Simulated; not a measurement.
C (slab)

Input file:

```
crystal:
  lattice:
    - [4.9313048819, 0.0, 0.0]
    - [-2.4656524409, 4.2706353015, 0.0]
    - [0.0, 0.0, 15.5000331942]
  atoms:
    - { symbol: C, position: [0.3333333333, 0.1666666667, 0.258066105] }
    - { symbol: C, position: [0.3333333333, 0.6666666667, 0.258066105] }
    - { symbol: C, position: [0.8333333333, 0.1666666667, 0.258066105] }
    - { symbol: C, position: [0.8333333333, 0.6666666667, 0.258066105] }
    - { symbol: C, position: [0.1666666667, 0.3333333333, 0.2580639635] }
    - { symbol: C, position: [0.1666666667, 0.8333333333, 0.2580639635] }
    - { symbol: C, position: [0.6666666667, 0.3333333333, 0.2580639635] }
    - { symbol: C, position: [0.6666666667, 0.8333333333, 0.2580639635] }
basis:
  ecutwfc: 420
kpoints:
  mp_grid: { grid: [6, 6, 1] }
hamiltonian:
  xc: pbe
  pseudopotentials: { kind: paw, paw: { folder: soft_1 } }
  dispersion: d3bj
scf:
  occupations: { method: gaussian, width: 0.1 }
output:
  forces: true
  eigenvalues: true
  write_density: true
  write_potential: true
  elf: true
  volumetric_format: npy
efield:
  axis: 3
  dipole_correction: true
  ramp_width: 0.04
```

Launched as:

```sh
dft run input.yaml --threads 1 --pin off --max-ram 3072MiB --backend cpu --events-out ev --progress --plain --runs-dir out
```

PAW files of the earlier set (soft_1).

Method: DFT PBE+D3(BJ), scalar-relativistic, plane waves, PAW.

The density is the valence pseudo-density of a PAW calculation; it isn't the true density close to the nuclei.

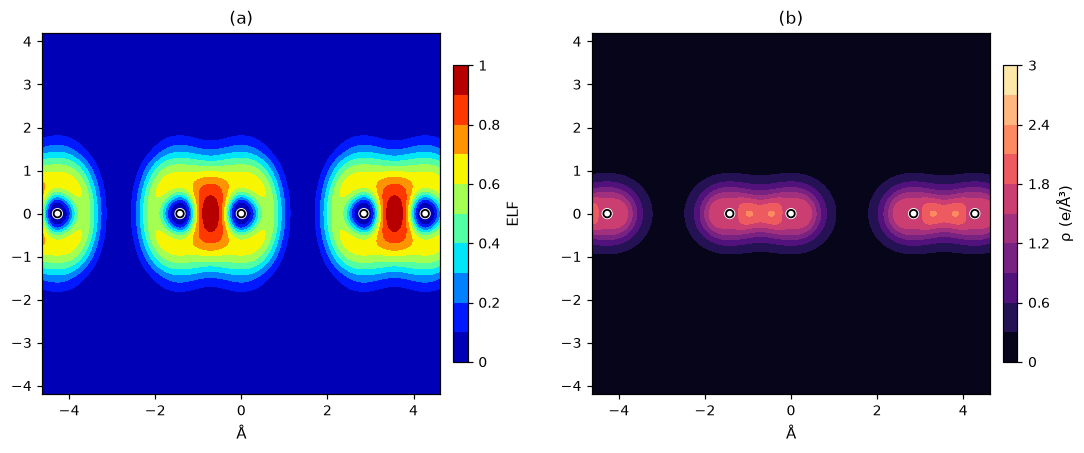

Figure 1. (a) electron localisation function; (b) valence electron density on the (110) plane of the calculation cell, a cut from vacuum to vacuum. Circles mark the nuclei in the plane (C).

Read the bonding off the picture.

- The section cuts through C sites.
- C–C (1.42 Å): the density is about 2 e/Å³ at the midpoint; the ELF peaks at about 0.95 between the atoms.
- The density dies away to nearly zero in the vacuum.

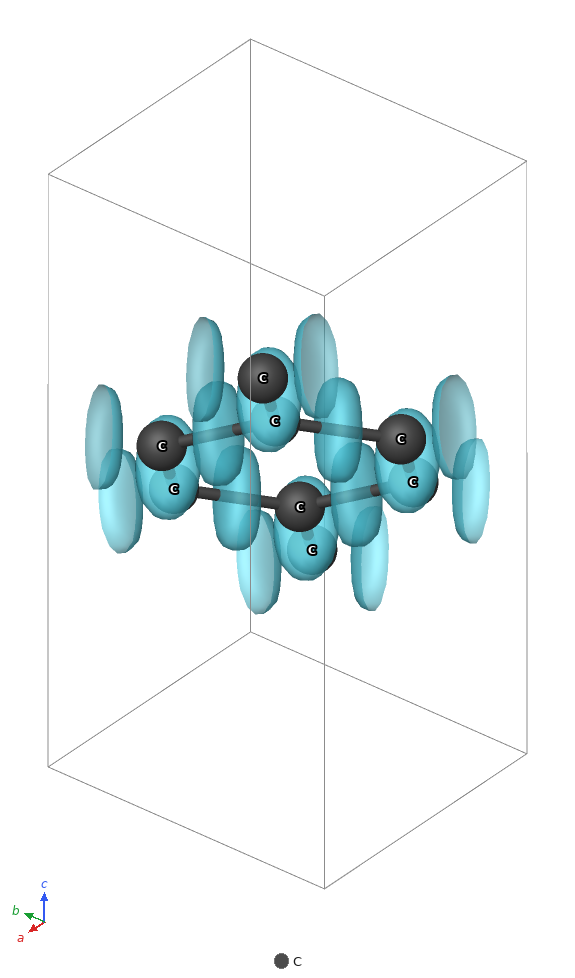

Figure 2. Isosurface of the ELF at 0.85 (cyan), seen at an oblique angle. Core shells and regions of very low density are left out. Sticks mark near contacts.

Identify the bonds, lone pairs and shells in this picture.

The surface consists of twelve regions between bonded C–C atoms, counted in one cell of 8 atoms. Counts are for one cell; the picture repeats the cell along the surface.

Does the calculation make it a metal, or give it a gap?

It is gapless in this calculation (a metal or semimetal).

A run of the PBE+D3(BJ) single point behind this (8 atoms in its input) took 15 s of wall time on one thread of AMD EPYC 7571, with a peak memory of 0.46 GiB. The host was shared, so the time is rough. The program was a development build.
